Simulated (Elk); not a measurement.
# CeTe2: which magnetic order is lowest, part 2 of 2

Aim: find out whether CeTe2 carries moments, and which collinear order costs least.

Elk 11.2.3 (patched build); PBE with U = 6.70 eV, J = 0.70 eV on Ce f; all-electron APW+lo, Dirac cores, scalar-relativistic bands.

So far. Step 2 (Order 1, typed as ferro ++): After 28 cycles the largest moment stands at 1.00 μB.

The database entry behind the starting cell differs from later determinations by our own check (an axis about 1.1 % long against later determinations), so it need not match the best structure at ambient conditions.

## (3) Start 2: antiferro +-

Another pattern of signs weighs the neighbour shells otherwise.

elk.in

```
tasks
  0

xctype
  20

reducebf
  0.6

epsengy
  1e-05

maxscl
  100

rgkmax
  7.0

nempty
  12

swidth
  0.003

lmaxi
  3

spinpol
  .true.

sppath
  './'

avec
  8.54156208331 0.00000000000 0.00000000000
  0.00000000000 8.54156208331 0.00000000000
  0.00000000000 0.00000000000 17.23430225659

atoms
  2
  'Ce.in'
  2
  0.5000000000 0.0000000000 0.2600000000   0.000000 0.000000 -0.075000
  0.0000000000 0.5000000000 0.7400000000   0.000000 0.000000 0.075000
  'Te.in'
  4
  0.0000000000 0.0000000000 0.0000000000   0.000000 0.000000 0.000000
  0.5000000000 0.5000000000 0.0000000000   0.000000 0.000000 0.000000
  0.5000000000 0.0000000000 0.6250000000   0.000000 0.000000 0.000000
  0.0000000000 0.5000000000 0.3750000000   0.000000 0.000000 0.000000

ngridk
  4 4 2

dft+u
  1 1
  1 3 0.246220 0.025725
```

On the command line:

```sh
OMP_NUM_THREADS=2 elk
```

Numbers of over 12 decimals in the logs are rounded to 6 here.

The program printed:

```text
Warning(gndstate): core states of species 1 leak from the muffin-tin :   0.1320152803E-03
Warning(gndstate): core states of species 2 leak from the muffin-tin :   0.4022364798E-03
Warning(gndstate): forces or DFT+U at lmaxo under 8 : 6
  [figures from our tests cut]: type lmaxo 8 and lmaxapw 10

--- INFO.OUT ---
┌─────────────────────────┐
│ Elk code version 11.2.3 │
└─────────────────────────┘

All units are atomic (Hartree, Bohr, etc.)

┌─────────────────────────────────────────────────┐
│ Ground-state run starting from atomic densities │
└─────────────────────────────────────────────────┘

Lattice vectors :
   8.541562083       0.000000000       0.000000000
   0.000000000       8.541562083       0.000000000
   0.000000000       0.000000000       17.23430226

Species : 1 (Ce)
 parameters loaded from : Ce.in
 name : cerium
 nuclear charge    :   -58.00000000
 electronic charge :    58.00000000
 atomic mass :    255415.8431
 muffin-tin radius :    2.800000000
 number of radial points in muffin-tin :   1393
 inner part over the whole radius :   0.9900370278E-02
 number on inner part of muffin-tin    :    996
 approximate nuclear radius :   0.9281611070E-04
 number of mesh points to nuclear radius :    506
 atomic positions (lattice), magnetic fields (Cartesian) :
  1 :   0.25000000  0.25000000  0.26000000    0.00000000  0.00000000 -0.07500000
  2 :  -0.25000000 -0.25000000 -0.26000000    0.00000000  0.00000000  0.07500000

Species : 2 (Te)
 parameters loaded from : Te.in
 name : tellurium
 nuclear charge    :   -52.00000000
 electronic charge :    52.00000000
 atomic mass :    232600.5708
 muffin-tin radius :    2.600000000
 number of radial points in muffin-tin :   1193
 inner part over the whole radius :   0.9992174838E-02
 number on inner part of muffin-tin    :    851
 approximate nuclear radius :   0.8944870508E-04
 number of mesh points to nuclear radius :    430
 atomic positions (lattice), magnetic fields (Cartesian) :
  1 :  -0.25000000  0.25000000  0.00000000    0.00000000  0.00000000  0.00000000
  2 :   0.25000000 -0.25000000  0.00000000    0.00000000  0.00000000  0.00000000
  3 :   0.25000000  0.25000000 -0.37500000    0.00000000  0.00000000  0.00000000
  4 :  -0.25000000 -0.25000000  0.37500000    0.00000000  0.00000000  0.00000000

Total number of atoms per unit cell :    6
Total muffin-tin volume :    478.3933517
 ratio of muffin-tin to unit cell volume :   0.3804668533

Spin treatment :
 spin-polarised
 global magnetic field (Cartesian) :    0.000000000       0.000000000       0.000000000
 collinear magnetisation in z-direction

Number of Bravais lattice symmetries :   16
Number of crystal symmetries         :   16
Crystal has inversion symmetry
Real symmetric eigensolver will be used

k-point grid :      4     4     2
k-point offset :    0.000000000       0.000000000       0.000000000
k-point set is reduced with full crystal symmetry group
Total number of k-points :       12

Muffin-tin radius times maximum |G+k| :    7.000000000
 using average radius
Maximum |G+k| for APW functions       :    2.625000000
Maximum (1/2)|G+k|²                   :    3.445312500
Maximum |G| for potential and density :    12.00000000
Constant for pseudocharge density :    8
 order of it for each species :   15  15
 order of it for pair densities of each species (exact exchange by exxq0 0: 15) :   11   9
Radial integration step length :    1

G-vector grid sizes :     35    35    70
Number of G-vectors :    36693

Maximum angular momentum used for
 APW functions            :    8
 outer part of muffin-tin :    6
 inner part of muffin-tin :    3

Number of empty states         :     72
Total number of valence states :    234
Total number of core states    :    236

Third-order local-orbitals added for an l without core states : T
Total number of local-orbitals :    114

Exchange-correlation functional :     20     0     0
 Perdew-Burke-Ernzerhof, Phys. Rev. Lett. 77, 3865 (1996)
 gradient requirement :    1
 generalised gradient approximation (GGA)

DFT+U calculation
 fully localised limit (FLL)
 see Phys. Rev. B 52, R5467 (1995)
 species : 1 (Ce), l = 3, U =   0.24622000, J =   0.02572500

Smearing type :    3
 Fermi-Dirac
Smearing width :   0.3000000000E-02
Effective electronic temperature (K) :    947.3250744

Mixing type :    3
 Broyden mixing, J. Phys. A: Math. Gen. 17, L317 (1984)

Kohn-Sham potential initialised from atomic data

┌──────────────────────────────┐
│ Self-consistent loop started │
└──────────────────────────────┘

┌─────────────────┐
│ Loop number : 1 │
└─────────────────┘

Energies :
 Fermi                       :     0.198430
 sum of occupied eigenvalues :     -27466.990643947
 electron kinetic            :      47737.169040767
 core electron kinetic       :      46957.635460807
 Coulomb                     :     -91533.567985341
 Coulomb potential           :     -73804.108379038
 nuclear-nuclear             :     -4188.7677594827
 electron-nuclear            :     -100961.22098440
 Hartree                     :      13616.420758541
 Madelung                    :     -54631.513795823
 xc potential                :     -1400.0389346170
 xc effective B-field        :    -0.14703078717376E-02
 external B-field            :      0.000000
 exchange                    :     -1105.2374002282
 correlation                 :     -17.685901952220
 DFT+U                       :     0.20903737608104E-03
 electron entropic           :    -0.22725168837417E-02
 total energy                :     -44919.324310234
 (external B-field energy excluded from total)

Density of states at Fermi energy :    75.93088481
 (states/Hartree/unit cell)

Estimated indirect band gap :   0.6313951023E-02
 from k-point 2 to k-point 10
Estimated direct band gap   :   0.8548044090E-02
 at k-point 2

Charges :
 core                        :    236.0000000
 valence                     :    88.00000000
 interstitial                :    14.01089525
 muffin-tins (core leakage)
  species : 1 (Ce)
   atom 1                    :    54.42992154     (  0.1797091624E-03)
   atom 2                    :    54.42992154     (  0.1797091624E-03)
  species : 2 (Te)
   atom 1                    :    50.32792251     (  0.4121649105E-03)
   atom 2                    :    50.32792251     (  0.4121649105E-03)
   atom 3                    :    50.23670833     (  0.4089127710E-03)
   atom 4                    :    50.23670833     (  0.4089127710E-03)
 total in muffin-tins        :    309.9891048
 total calculated charge     :    323.9980488
 total charge                :    324.0000000
 error                       :   0.1951165727E-02

Moments :
 interstitial                :  -0.1197269766E-16
 muffin-tins
  species : 1 (Ce)
   atom 1                    :   0.1698205029
   atom 2                    :  -0.1698205029
  species : 2 (Te)
   atom 1                    :  -0.3047104429E-20
   atom 2                    :   0.3047104429E-20
   atom 3                    :   0.1163935924E-01
   atom 4                    :  -0.1163935924E-01
 total in muffin-tins        :    0.000000000
 total moment                :  -0.1197269766E-16

[... earlier loops left out ...]

┌──────────────────┐
│ Loop number : 27 │
└──────────────────┘

Energies :
 Fermi                       :     0.272482
 sum of occupied eigenvalues :     -27450.911890760
 electron kinetic            :      47773.952993692
 core electron kinetic       :      46963.341746310
 Coulomb                     :     -91567.215861360
 Coulomb potential           :     -73755.372863559
 nuclear-nuclear             :     -4188.7677594827
 electron-nuclear            :     -101077.97389348
 Hartree                     :      13699.525791598
 Madelung                    :     -54689.529429581
 xc potential                :     -1469.4280736261
 xc effective B-field        :    -0.63947267452132E-01
 external B-field            :      0.000000
 exchange                    :     -1107.7923681367
 correlation                 :     -17.710237237798
 DFT+U                       :     0.208952
 electron entropic           :    -0.93251620021494E-03
 total energy                :     -44918.557453408
 (external B-field energy excluded from total)

Density of states at Fermi energy :    28.18674370
 (states/Hartree/unit cell)

Estimated indirect band gap :   0.4146049213E-02
 from k-point 8 to k-point 1
Estimated direct band gap   :   0.1029283518E-01
 at k-point 1

Charges :
 core                        :    236.0000000
 valence                     :    88.00000000
 interstitial                :    12.86970225
 muffin-tins (core leakage)
  species : 1 (Ce)
   atom 1                    :    55.55886428     (  0.1320152803E-03)
   atom 2                    :    55.55886428     (  0.1320152803E-03)
  species : 2 (Te)
   atom 1                    :    49.98815307     (  0.4015580884E-03)
   atom 2                    :    49.98815307     (  0.4015580884E-03)
   atom 3                    :    50.01813152     (  0.4022364798E-03)
   atom 4                    :    50.01813152     (  0.4022364798E-03)
 total in muffin-tins        :    311.1302977
 total calculated charge     :    323.9981194
 total charge                :    324.0000000
 error                       :   0.1880568657E-02

Moments :
 interstitial                :  -0.1608371048E-16
 muffin-tins
  species : 1 (Ce)
   atom 1                    :   -1.004294672
   atom 2                    :    1.004294672
  species : 2 (Te)
   atom 1                    :   0.8935698665E-22
   atom 2                    :  -0.8935698665E-22
   atom 3                    :  -0.5314552308E-02
   atom 4                    :   0.5314552308E-02
 total in muffin-tins        :    0.000000000
 total moment                :  -0.1608371048E-16

┌──────────────────────────────┐
│ Self-consistent loop stopped │
└──────────────────────────────┘

Warning : core states of species 1 leak from the muffin-tin :   0.1320152803E-03

Warning : core states of species 2 leak from the muffin-tin :   0.4022364798E-03

Warning : forces or DFT+U at lmaxo under 8 : 6

Wrote STATE.OUT
```

The job ended after 10 min (2 threads of Arm Neoverse V2, shared host; peak memory 0.52 GiB).

Spin moment in the muffin-tin sphere by atom:

```
atom  spin moment in the muffin-tin sphere (μB)
 Ce1                                      -1.00
 Ce2                                       1.00
 Te3                                       0.00
 Te4                                       0.00
 Te5                                      -0.01
 Te6                                       0.01
```

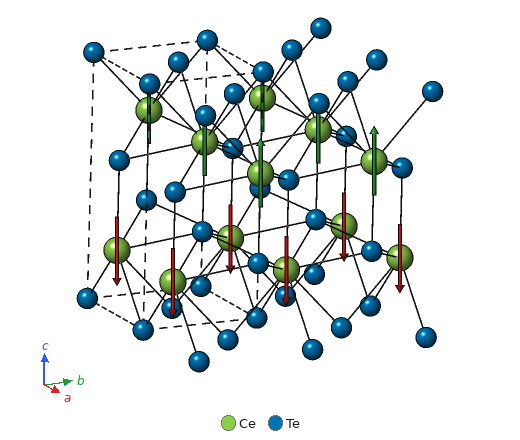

Spin moment in the muffin-tin sphere as arrows, the longest 1.00 μB. Up and down stand for the sign. Arrows give size and sign along the axis of quantisation, drawn up and down the page. The two directions have two colours. 2×2×1 cells are drawn. Some periodic images of atoms are drawn too.

Read from the output:

```yaml
density_of_states_at_the_fermi_level: 1.036 states/eV/cell
moment_between_the_spheres: 0 μB
magnetization: 0 μB
final_state: antiferromagnetic
```

The seeded moments ended reversed as a whole, which leaves the pattern as it was.

It lies 174 meV a seeded atom over the first start, and its largest moment is 1.00 μB against 1.00 μB.

## (4) Start 3: no spin polarisation

This run holds no moments, which gives a state to set the others against.

elk.in: that of step 3 with these lines changed.

```diff
@@ -5,5 +5,2 @@
   20
-
-reducebf
-  0.6
 
@@ -27,5 +24,2 @@
 
-spinpol
-  .true.
-
 sppath
@@ -42,4 +36,4 @@
   2
-  0.5000000000 0.0000000000 0.2600000000   0.000000 0.000000 -0.075000
-  0.0000000000 0.5000000000 0.7400000000   0.000000 0.000000 0.075000
+  0.5000000000 0.0000000000 0.2600000000   0.000000 0.000000 0.000000
+  0.0000000000 0.5000000000 0.7400000000   0.000000 0.000000 0.000000
   'Te.in'
```

On the command line:

```sh
OMP_NUM_THREADS=2 elk
```

The program printed:

```text
Warning(gndstate): failed to reach self-consistency after 100 loops
Warning(gndstate): core states of species 1 leak from the muffin-tin :   0.1246692269E-03
Warning(gndstate): core states of species 2 leak from the muffin-tin :   0.4019430067E-03
Warning(gndstate): forces or DFT+U at lmaxo under 8 : 6
  [figures from our tests cut]: type lmaxo 8 and lmaxapw 10

--- INFO.OUT ---
┌─────────────────────────┐
│ Elk code version 11.2.3 │
└─────────────────────────┘

All units are atomic (Hartree, Bohr, etc.)

[...]
atom 3                    :    49.99898179     (  0.4016953711E-03)
   atom 4                    :    49.99898179     (  0.4016953711E-03)
 total in muffin-tins        :    311.1278188
 total calculated charge     :    323.9982123
 total charge                :    324.0000000
[...]
┌──────────────────────────────┐
│ Self-consistent loop stopped │
└──────────────────────────────┘

Warning : core states of species 1 leak from the muffin-tin :   0.1246692269E-03

Warning : core states of species 2 leak from the muffin-tin :   0.4019430067E-03

Warning : forces or DFT+U at lmaxo under 8 : 6

Wrote STATE.OUT

[key lines of the parts left out:]
total energy                :     -44918.966704270
```

The job ended after 12 min (2 threads; peak memory 0.34 GiB).

The run stopped without converging, so none of its numbers is a property of the system.

The energy still jumps by eV from cycle to cycle: the cycles are not settling, and other mixing or another start is needed.

After 100 loops the RMS change of the potential stands at 3e-02 Ha, and it does not fall steadily.

## (5) An attempt with other settings

A slip in the input shows what the program catches and what it lets pass.

elk.in

```
tasks
  0

xctype
  20

reducebf
  0.6

epsengy
  1e-05

maxscl
  75

rgkmax
  4.0

nempty
  12

swidth
  0.003

lmaxi
  3

spinpol
  .true.

sppath
  './'

avec
  8.54156208331 0.00000000000 0.00000000000
  0.00000000000 8.54156208331 0.00000000000
  0.00000000000 0.00000000000 17.23430225659

atoms
  2
  'Ce.in'
  2
  0.5000000000 0.0000000000 0.2600000000   0.000000 0.000000 -0.075000
  0.0000000000 0.5000000000 0.7400000000   0.000000 0.000000 -0.075000
  'Te.in'
  4
  0.0000000000 0.0000000000 0.0000000000   0.000000 0.000000 0.000000
  0.5000000000 0.5000000000 0.0000000000   0.000000 0.000000 0.000000
  0.5000000000 0.0000000000 0.6250000000   0.000000 0.000000 0.000000
  0.0000000000 0.5000000000 0.3750000000   0.000000 0.000000 0.000000

ngridk
  4 4 2

dft+u
  1 1
  1 3 0.246220 0.025725
```

On the command line:

```sh
OMP_NUM_THREADS=2 elk
```

The program printed:

```text
┌─────────────────────────┐
│ Elk code version 11.2.3 │
└─────────────────────────┘

All units are atomic (Hartree, Bohr, etc.)

┌─────────────────────────────────────────────────┐
│ Ground-state run starting from atomic densities │
└─────────────────────────────────────────────────┘

Lattice vectors :
   8.541562083       0.000000000       0.000000000
   0.000000000       8.541562083       0.000000000
   0.000000000       0.000000000       17.23430226

Species : 1 (Ce)
 muffin-tin radius :    2.800000000
 atomic positions (lattice), magnetic fields (Cartesian) :
  1 :   0.25000000  0.25000000  0.26000000    0.00000000  0.00000000 -0.07500000
  2 :  -0.25000000 -0.25000000 -0.26000000    0.00000000  0.00000000 -0.07500000

Species : 2 (Te)
 muffin-tin radius :    2.600000000
 atomic positions (lattice), magnetic fields (Cartesian) :
  1 :  -0.25000000  0.25000000  0.00000000    0.00000000  0.00000000  0.00000000
  2 :   0.25000000 -0.25000000  0.00000000    0.00000000  0.00000000  0.00000000
  3 :   0.25000000  0.25000000 -0.37500000    0.00000000  0.00000000  0.00000000
  4 :  -0.25000000 -0.25000000  0.37500000    0.00000000  0.00000000  0.00000000

Total number of atoms per unit cell :    6
Total muffin-tin volume :    478.3933517
 ratio of muffin-tin to unit cell volume :   0.3804668533

Spin treatment :
 spin-polarised
 global magnetic field (Cartesian) :    0.000000000       0.000000000       0.000000000
 collinear magnetisation in z-direction

Number of Bravais lattice symmetries :   16
Number of crystal symmetries         :   16
Crystal has inversion symmetry
Real symmetric eigensolver will be used

k-point grid :      4     4     2
k-point offset :    0.000000000       0.000000000       0.000000000
k-point set is reduced with full crystal symmetry group
Total number of k-points :       12

Muffin-tin radius times maximum |G+k| :    4.000000000
 using average radius
Maximum |G+k| for APW functions       :    1.500000000
Maximum (1/2)|G+k|²                   :    1.125000000
Maximum |G| for potential and density :    12.00000000
Constant for pseudocharge density :    8
 order of it for each species :   15  15
 order of it for pair densities of each species (exact exchange by exxq0 0: 15) :    3   3
Radial integration step length :    1

G-vector grid sizes :     35    35    70
Number of G-vectors :    36693

Maximum angular momentum used for
 APW functions            :    8
 outer part of muffin-tin :    6

Number of empty states         :     72
Total number of valence states :    234
Total number of core states    :    236

Third-order local-orbitals added for an l without core states : T
Total number of local-orbitals :    114

Exchange-correlation functional :     20     0     0
 Perdew-Burke-Ernzerhof, Phys. Rev. Lett. 77, 3865 (1996)
 gradient requirement :    1
 generalised gradient approximation (GGA)

DFT+U calculation
 fully localised limit (FLL)
 see Phys. Rev. B 52, R5467 (1995)
 species : 1 (Ce), l = 3, U =   0.24622000, J =   0.02572500

Smearing type :    3
 Fermi-Dirac
Smearing width :   0.3000000000E-02
Effective electronic temperature (K) :    947.3250744

Mixing type :    3
 Broyden mixing, J. Phys. A: Math. Gen. 17, L317 (1984)

Kohn-Sham potential initialised from atomic data

┌──────────────────────────────┐
│ Self-consistent loop started │
└──────────────────────────────┘

[... earlier loops left out ...]

┌──────────────────┐
│ Loop number : 14 │
└──────────────────┘

[key lines of the parts left out:]
total energy                :     -44918.940360716
```

The job ended after 5 min (2 threads; peak memory 0.49 GiB).

The run was cut off at its time limit.

The fault put into the input: a cutoff far too low.

After 13 loops the RMS change of the potential stands at 5e-02 Ha, and it does not fall steadily.

So small a basis of waves describes the states badly; the cutoff must rise until moments and differences stand still.

## (6) The states side by side

These are free energies at a smearing of 0.0816 eV, so its entropy term is in the differences. They are divided by the number of seeded atoms, so that cells of unlike size compare.

Orders:

```
       start        final state  typed order kept  energy over the lowest (meV a seeded atom)  largest sphere moment (μB)  net moment (μB a primitive cell)  DOS at the Fermi level (states/eV a primitive cell)  mesh matched  CPU time (s)
    ferro ++      ferromagnetic               yes                                           0                       1.003                             2.003                                               0.6152           yes          1257
antiferro +-  antiferromagnetic               yes                                       173.7                       1.004                                 0                                                1.036           yes          1171
```

## (7) Outcome

```
moments, largest by run : 1.00, 1.00 μB
spread of the energies  : 174 meV a seeded atom
```

No order can be named lowest. Under a U these runs may have ended in unlike orbital states: their energies lie far apart for exchange between like ions, or the runs differ in kind. The occupations were not compared, so the differences can't be taken as exchange energies. Open f shells have many stationary orbital fillings, so the state need not be the lowest, and spin-only moments miss the orbital part. With a GGA and lmaxo under 10 this build's totals carry angular errors that reach some ten meV an atom in oxides, so smaller differences are in doubt.

[Logs and program files are shortened in this print: banners, set-up blocks, solver, clock and traceback lines can be left out without a mark of their own.]

[Logs are printed without paths, hosts, clocks, repeated set-up lines and the standing remarks that a program may print on its own settings, such as how far it seeks lower states.]

[Hosts, paths, dates, database ids (printed as entryN), source tags and the programs' standing remarks are cut or masked in the printed files.]

[Where a cell is said to come from a database of computed structures, the database is the Materials Project.]
